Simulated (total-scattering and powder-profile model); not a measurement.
# The size of a Ag₃SBr particle from small-angle scattering

A sphere 2 nm across, with 187 atoms, was cut from crystalline Ag₃SBr, and its scattering of X-rays was summed over all pairs of atoms. It lies in vacuum.

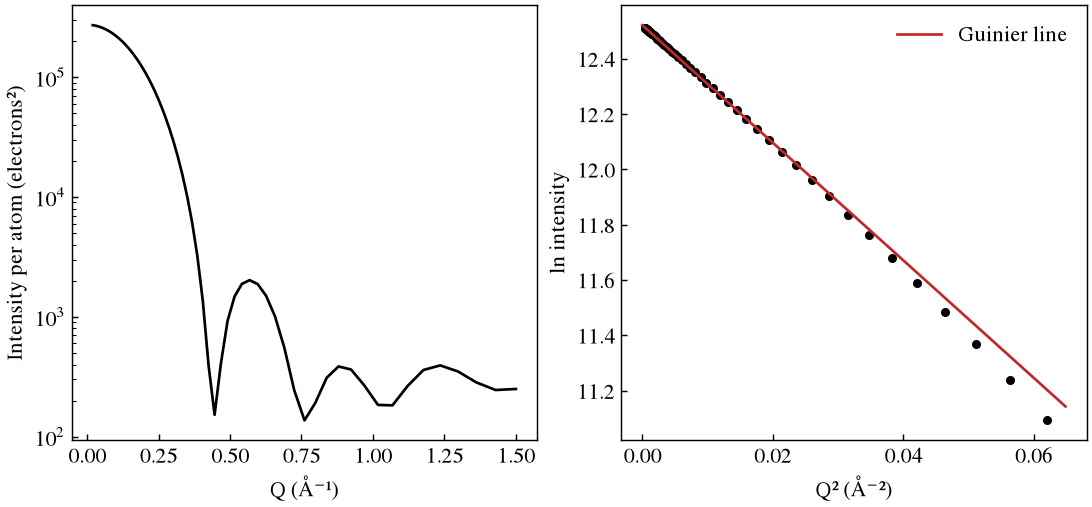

At small Q the intensity follows exp(−Q²R_g²/3). The slope of ln I against Q² is −21.2 Å², so R_g = √(3 × 21.2) = 8.0 Å; the atoms' positions give 7.9 Å. For a smooth sphere R_g = √(3/5) R, 7.7 Å for the radius of 10 Å. The first minimum, at 0.45 Å⁻¹, tells the size too: a sphere has it where QR = 4.49, so R = 10.1 Å. Whether Ag₃SBr takes this structure at room conditions isn't tested here.

Values given without a source come from calculations.
